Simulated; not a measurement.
**CoF3 (quintet): single points with varied inputs**

Aim: run CoF3 (quintet) under a spread of inputs, and see what each costs and gives.

Computed with an electronic-structure code, Gaussian basis. Level: the settings change from run to run.

## Step 1: The geometry

The structure was relaxed beforehand with PBE0-D4 in a triple-zeta def2 set.

4 atoms, charge 0, spin multiplicity 5.

Atoms are counted from 1 here; the program's logs count them from 0.

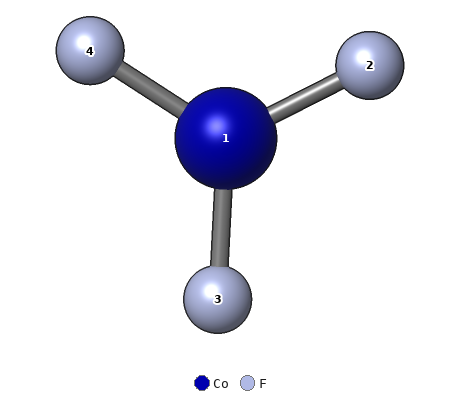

The structure; cobalt blue, fluorine light blue; atoms are numbered from 1 in the order of the file.

## Step 2: BHLYP/def2-TZVPP

Set apart from the defaults: the search for lower states set to full.

File in.yaml:

```yaml
crystal:
  periodic: [false, false, false]
  atoms:
    - {symbol: Co, position_ang: [0.000170, -0.000244, 0.000236]}
    - {symbol: F, position_ang: [1.718694, -0.026954, 0.012912]}
    - {symbol: F, position_ang: [-0.835422, 1.501697, -0.017193]}
    - {symbol: F, position_ang: [-0.883442, -1.474500, 0.004046]}
basis:
  gaussian: {orbitals: def2-TZVPP}
magnetization: {spin_polarized: true, initial_magnetization: 4}
hamiltonian: {xc: {name: BHLYP}}
scf: {lower_state_search: full}
output: {forces: true}
```

Run with:

```
$ dft run in.yaml --threads 2 --pin off --events-out ev --progress --plain --max-ram 4352MiB
```

The program printed:

```text
Functional definition: BHLYP
  name "BHLYP"
  cite "Becke, J. Chem. Phys. 98, 1372 (1993) doi:10.1063/1.464304"
  cite "Becke, Phys. Rev. A 38, 3098 (1988) doi:10.1103/PhysRevA.38.3098"
  cite "Lee, Yang & Parr, Phys. Rev. B 37, 785 (1988) doi:10.1103/PhysRevB.37.785"
  parameter a = 0.5
  exchange = (1 - a)*b88_x + a*exact_x
  correlation = lyp_c
1123 factors; their error is unknown
mean field evaluation 1: about -45774.1880 eV, gradient 3.9e1 eV
mean field evaluation 2: about -45759.2433 eV, gradient 9.2e1 eV
mean field evaluation 4: about -45778.3635 eV, gradient 5.1e0 eV
mean field evaluation 8: about -45778.8309 eV, gradient 1.9e-1 eV
mean field evaluation 16: about -45778.8310 eV, gradient 6.4e-4 eV
mean field evaluation 32: about -45778.8310 eV, gradient 3.4e-5 eV
mean field evaluation 64: about -45776.4491 eV, gradient 1.4e0 eV
mean field evaluation 96: about -45778.4771 eV, gradient 1.2e-1 eV
mean field evaluation 128: about -45763.2757 eV, gradient 3.3e1 eV
mean field -45778.83101935 eV, -1682.3410099551 hartree, gradient 1.0e-6 eV, S^2 6.016489; 8 other end points of the search recorded, 0 dependent functions left out
the calculation of the forces begins
reference -45778.83114957 eV, -1682.3410147403 hartree; 29, 25 occupied and 128, 132 virtual orbitals, 1123 factors
Total energy: -45778.83114957 eV, -1682.3410147403 hartree
Atom 0 at     0.000170    -0.000244     0.000236 Å, force    -0.001365     0.001844    -0.001081 eV/Å
Atom 1 at     1.718694    -0.026954     0.012912 Å, force    -0.162455     0.001616    -0.000869 eV/Å
Atom 2 at    -0.835422     1.501697    -0.017193 Å, force     0.079354    -0.142331     0.001976 eV/Å
Atom 3 at    -0.883442    -1.474500     0.004046 Å, force     0.084466     0.138871    -0.000027 eV/Å
Dipole moment:     0.000320    -0.000459     0.000435 e Å
```

Run time: 30 s. Hardware: 2 threads of Intel Xeon 6975P-C, shared host; peak memory 0.71 GiB.

Largest force 0.163 eV/Å, dipole 0.00 D, ⟨S²⟩ 6.016.

## Step 3: RPA/def2-TZVP

in.yaml, as its differences from that of step 2:

```diff
@@ -8,6 +8,5 @@
 basis:
-  gaussian: {orbitals: def2-TZVPP}
+  gaussian: {orbitals: def2-TZVP}
 magnetization: {spin_polarized: true, initial_magnetization: 4}
-hamiltonian: {xc: {name: BHLYP}}
-scf: {lower_state_search: full}
-output: {forces: true}
+hamiltonian: {xc: {name: HF}}
+correlation: {method: rpa}
```

Same command.

The program printed:

```text
Functional definition: HF
  name "HF"
  cite "Fock, Z. Phys. 61, 126 (1930) doi:10.1007/BF01340294"
  parent pbe
  exchange = exact_x
  correlation = 0
1058 factors; integrals over basis functions are off by at most 6.5e-4 eV
mean field evaluation 1: about -45706.6648 eV, gradient 3.9e1 eV
mean field evaluation 2: about -45706.6859 eV, gradient 3.9e1 eV
mean field evaluation 4: about -45712.0436 eV, gradient 1.0e1 eV
mean field evaluation 8: about -45712.6120 eV, gradient 1.7e-1 eV
mean field evaluation 16: about -45712.5854 eV, gradient 3.5e0 eV
mean field evaluation 32: about -45712.3980 eV, gradient 8.3e0 eV
mean field evaluation 64: about -45712.5834 eV, gradient 1.7e-1 eV
mean field -45712.61258627 eV, -1679.9075274239 hartree, gradient 3.4e-6 eV, S^2 6.016815; 6 other end points of the search recorded, 0 dependent functions left out
8 core orbitals not correlated: weight in the atoms' cores, before any rotation towards them, 1.000 or more for the frozen orbitals, at most 0.000 for the correlated occupied ones
reference -45712.61258627 eV, -1679.9075274239 hartree; 21, 17 occupied and 109, 113 virtual orbitals, 1058 factors
Total energy: -45749.27269249 eV, -1681.2547614781 hartree
```

Wall time 14 s (2 threads of Intel Xeon 6975P-C, shared host).

⟨S²⟩ 6.017.

## Step 4: PBEsol/def2-mTZVP

Options: charge -1, multiplicity 2, restricted open-shell orbitals, D4 dispersion, relativity set to none, high accuracy, the search for lower states set to off.

in.yaml, as its differences from that of step 3:

```diff
@@ -8,5 +8,7 @@
 basis:
-  gaussian: {orbitals: def2-TZVP}
-magnetization: {spin_polarized: true, initial_magnetization: 4}
-hamiltonian: {xc: {name: HF}}
-correlation: {method: rpa}
+  gaussian: {orbitals: def2-mTZVP}
+total_charge: -1
+magnetization: {spin_polarized: false, initial_magnetization: 1}
+hamiltonian: {xc: {name: PBEsol}, dispersion: d4, pseudopotentials: {relativity: none}}
+accuracy: high
+scf: {lower_state_search: off}
```

The command is unchanged.

The program printed:

```text
Functional definition: PBEsol
  name "PBEsol"
  cite "Perdew et al., Phys. Rev. Lett. 100, 136406 (2008) doi:10.1103/PhysRevLett.100.136406"
  cite "Perdew, Burke & Ernzerhof, Phys. Rev. Lett. 77, 3865 (1996) doi:10.1103/PhysRevLett.77.3865"
  parent pbesol
  exchange = pbesol_x
  correlation = pbesol_c
these checks for a lower state are left out or cut short: stability, starts, cluster_reference, orbital_swaps, neighbouring_geometries, increment
1696 factors; integrals over basis functions are off by at most 1.1e-8 eV
mean field evaluation 1: about -45710.3701 eV, gradient 5.0e1 eV
mean field evaluation 2: about -45710.3656 eV, gradient 5.0e1 eV
mean field evaluation 4: about -45705.4584 eV, gradient 5.0e1 eV
mean field evaluation 8: about -45713.4642 eV, gradient 8.0e0 eV
mean field evaluation 16: about -45713.6170 eV, gradient 3.0e0 eV
mean field evaluation 32: about -45713.6418 eV, gradient 1.4e-2 eV
mean field -45713.64216275 eV, -1679.9453636614 hartree, gradient 2.5e-8 eV, S^2 0.750000; 0 other end points of the search recorded, 0 dependent functions left out
reference -45713.64216684 eV, -1679.9453638116 hartree; 28, 27 occupied and 62, 63 virtual orbitals, 1696 factors
Total energy: -45713.66057221 eV, -1679.9460401968 hartree
Checks for a lower state left out: stability, starts, cluster_reference, orbital_swaps, neighbouring_geometries, increment
```

Wall time 18 s (2 threads of Intel Xeon 6975P-C, shared host).

## Step 5: PBE0/def2-TZVPP

Set apart from the defaults: atoms shaken by 0.15 Å, the search for lower states set to full.

File in.yaml:

```yaml
crystal:
  periodic: [false, false, false]
  atoms:
    - {symbol: Co, position_ang: [0.157067, -0.130091, 0.088533]}
    - {symbol: F, position_ang: [1.675040, -0.006542, -0.276182]}
    - {symbol: F, position_ang: [-0.929737, 1.556086, 0.039656]}
    - {symbol: F, position_ang: [-0.704106, -1.676188, 0.130834]}
basis:
  gaussian: {orbitals: def2-TZVPP}
magnetization: {spin_polarized: true, initial_magnetization: 4}
hamiltonian: {xc: {name: PBE0}}
scf: {lower_state_search: full}
```

The command is unchanged.

The program printed:

```text
Functional definition: PBE0
  name "PBE0"
  cite "Adamo & Barone, J. Chem. Phys. 110, 6158 (1999) doi:10.1063/1.478522"
  cite "Perdew, Burke & Ernzerhof, Phys. Rev. Lett. 77, 3865 (1996) doi:10.1103/PhysRevLett.77.3865"
  parent pbe
  parameter a = 0.25
  parameter kappa = 0.804
  parameter beta = 0.06672455060314922
  exchange = (1 - a)*pbe_x(kappa = kappa, mu = beta*pi^2/3) + a*exact_x
  correlation = pbe_c(beta = beta)
1039 factors; their error is unknown
mean field evaluation 1: about -45762.5453 eV, gradient 4.3e1 eV
mean field evaluation 2: about -45621.4401 eV, gradient 2.2e2 eV
mean field evaluation 4: about -45767.3928 eV, gradient 9.6e0 eV
mean field evaluation 8: about -45767.6530 eV, gradient 2.6e-1 eV
mean field evaluation 16: about -45767.7420 eV, gradient 2.3e0 eV
mean field evaluation 32: about -45767.9896 eV, gradient 5.6e-6 eV
mean field evaluation 64: about -45759.8236 eV, gradient 4.3e1 eV
mean field evaluation 96: about -45761.6283 eV, gradient 1.1e1 eV
mean field evaluation 128: about -45767.9884 eV, gradient 5.7e-2 eV
mean field evaluation 160: about -45767.9896 eV, gradient 4.2e-5 eV
mean field evaluation 192: about -45767.9894 eV, gradient 2.3e-2 eV
mean field evaluation 224: about -45766.5366 eV, gradient 1.2e1 eV
mean field evaluation 256: about -45767.9896 eV, gradient 1.8e-4 eV
mean field -45767.98957564 eV, -1681.9425942471 hartree, gradient 5.6e-6 eV, S^2 6.012789; 8 other end points of the search recorded, 0 dependent functions left out
reference -45767.98959789 eV, -1681.9425950647 hartree; 29, 25 occupied and 128, 132 virtual orbitals, 1039 factors
Total energy: -45767.98959789 eV, -1681.9425950647 hartree
```

It took 45 s on 2 threads of Intel Xeon 6975P-C, shared host; peak memory 0.7 GiB.

⟨S²⟩ 6.013.

## Step 6: MP2/def2-TZVP

This run has the search for lower states set to off.

File in.yaml:

```yaml
crystal:
  periodic: [false, false, false]
  atoms:
    - {symbol: Co, position_ang: [0.000170, -0.000244, 0.000236]}
    - {symbol: F, position_ang: [1.718694, -0.026954, 0.012912]}
    - {symbol: F, position_ang: [-0.835422, 1.501697, -0.017193]}
    - {symbol: F, position_ang: [-0.883442, -1.474500, 0.004046]}
basis:
  gaussian: {orbitals: def2-TZVP}
magnetization: {spin_polarized: true, initial_magnetization: 4}
hamiltonian: {xc: {name: HF}}
correlation: {method: mp2}
scf: {lower_state_search: off}
```

Same command.

The program printed:

```text
Functional definition: HF
  name "HF"
  cite "Fock, Z. Phys. 61, 126 (1930) doi:10.1007/BF01340294"
  parent pbe
  exchange = exact_x
  correlation = 0
these checks for a lower state are left out or cut short: stability, starts, cluster_reference, orbital_swaps, neighbouring_geometries, increment
1058 factors; integrals over basis functions are off by at most 6.5e-4 eV
mean field evaluation 1: about -45706.6648 eV, gradient 3.9e1 eV
mean field evaluation 2: about -45706.6859 eV, gradient 3.9e1 eV
mean field evaluation 4: about -45712.0436 eV, gradient 1.0e1 eV
mean field evaluation 8: about -45712.6120 eV, gradient 1.7e-1 eV
mean field -45712.61258627 eV, -1679.9075274239 hartree, gradient 3.4e-6 eV, S^2 6.016815; 0 other end points of the search recorded, 0 dependent functions left out
8 core orbitals not correlated: weight in the atoms' cores, before any rotation towards them, 1.000 or more for the frozen orbitals, at most 0.000 for the correlated occupied ones
reference -45712.61258627 eV, -1679.9075274239 hartree; 21, 17 occupied and 109, 113 virtual orbitals, 1058 factors
second order -33.23593077 eV of doubles, -0.00000000 eV of singles
Total energy: -45745.84851704 eV, -1681.1289253514 hartree
Checks for a lower state left out: stability, starts, cluster_reference, orbital_swaps, neighbouring_geometries, increment
```

It took 2.1 s on 2 threads of Intel Xeon 6975P-C, shared host.

⟨S²⟩ 6.017.

## Step 7: SVWN5/aug-cc-pVDZ

Set apart from the defaults: a point charge of -1.00 e beside it, the search for lower states set to light.

in.yaml, as its differences from that of step 6:

```diff
@@ -8,6 +8,6 @@
 basis:
-  gaussian: {orbitals: def2-TZVP}
+  gaussian: {orbitals: aug-cc-pVDZ, point_charges: [{charge: -1.00, position_ang: [5.469, 0.505, 0.258]}]}
 magnetization: {spin_polarized: true, initial_magnetization: 4}
-hamiltonian: {xc: {name: HF}}
-correlation: {method: mp2}
-scf: {lower_state_search: off}
+hamiltonian: {xc: {name: SVWN5}}
+scf: {lower_state_search: light}
+output: {forces: true}
```

Same command.

The program printed:

```text
Functional definition: SVWN5
  name "SVWN5"
  cite "Dirac, Proc. Camb. Phil. Soc. 26, 376 (1930) doi:10.1017/S0305004100016108"
  cite "Slater, Phys. Rev. 81, 385 (1951) doi:10.1103/PhysRev.81.385"
  cite "Vosko, Wilk & Nusair, Can. J. Phys. 58, 1200 (1980) doi:10.1139/p80-159"
  exchange = slater_x
  correlation = vwn5_c
1127 factors; their error is unknown
mean field evaluation 1: about -45657.6251 eV, gradient 3.4e1 eV
mean field evaluation 2: about -45555.4882 eV, gradient 1.9e2 eV
mean field evaluation 4: about -45660.4616 eV, gradient 1.5e1 eV
mean field evaluation 8: about -45661.1637 eV, gradient 4.1e-1 eV
mean field evaluation 16: about -45661.1398 eV, gradient 2.7e-4 eV
mean field evaluation 32: about -45661.1207 eV, gradient 2.4e0 eV
mean field -45661.13982729 eV, -1678.0159384208 hartree, gradient 1.2e-5 eV, S^2 6.009597; 8 other end points of the search recorded, 0 dependent functions left out
the calculation of the forces begins
reference -45661.13986912 eV, -1678.0159399580 hartree; 29, 25 occupied and 99, 103 virtual orbitals, 1127 factors
Total energy: -45661.13986912 eV, -1678.0159399580 hartree
Atom 0 at     0.000170    -0.000244     0.000236 Å, force     0.842439     0.051235     0.020411 eV/Å
Atom 1 at     1.718694    -0.026954     0.012912 Å, force    -0.623702    -0.013987    -0.014021 eV/Å
Atom 2 at    -0.835422     1.501697    -0.017193 Å, force    -0.099349     0.052987    -0.004607 eV/Å
Atom 3 at    -0.883442    -1.474500     0.004046 Å, force    -0.106313    -0.091203    -0.003156 eV/Å
Dipole moment:     0.234170     0.012660     0.006881 e Å
```

Wall time 3.9 s (2 threads of Intel Xeon 6975P-C, shared host).

Largest force 0.844 eV/Å, dipole 1.13 D, ⟨S²⟩ 6.010.

## Step 8: The runs in one table

```csv
level,charge,multiplicity,geometry,functions,energy (eV),time
BHLYP/def2-TZVPP,0,5,relaxed,157,-45778.831,30 s
RPA/def2-TZVP,0,5,relaxed,138,-45749.273,14 s
PBEsol/def2-mTZVP,-1,2,relaxed,90,-45713.661,18 s
PBE0/def2-TZVPP,0,5,shaken,157,-45767.990,45 s
MP2/def2-TZVP,0,5,relaxed,138,-45745.849,2.1 s
SVWN5/aug-cc-pVDZ,0,5,"relaxed, point charge",128,-45661.140,3.9 s
```

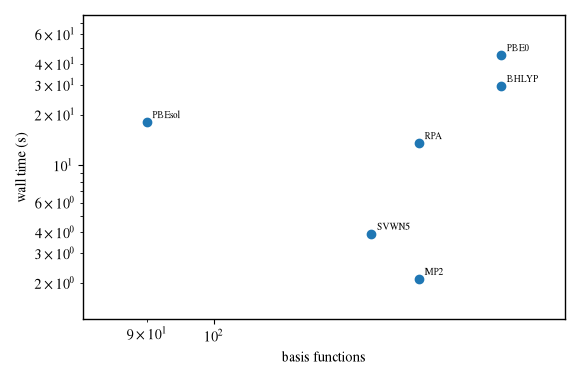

Wall time against the number of basis functions (shared host).

## Step 9: Results

| quantity | value |
| --- | --- |
| runs | 6 |
| quickest | MP2/def2-TZVP, 2.1 s |
| slowest | PBE0/def2-TZVPP, 45 s |
| spread of total energies, same state and geometry | 33.0 eV |

PBE0/def2-TZVPP took 21 times as long as MP2/def2-TZVP. The jobs differ in tasks and options as well as level. The totals spread over 33 eV; they can't be compared across methods or bases. At the PBE0-D4/def2-TZVP geometry and in the same state, runs without warnings or point charges leave forces up to 0.16 eV/Å (BHLYP/def2-TZVPP).
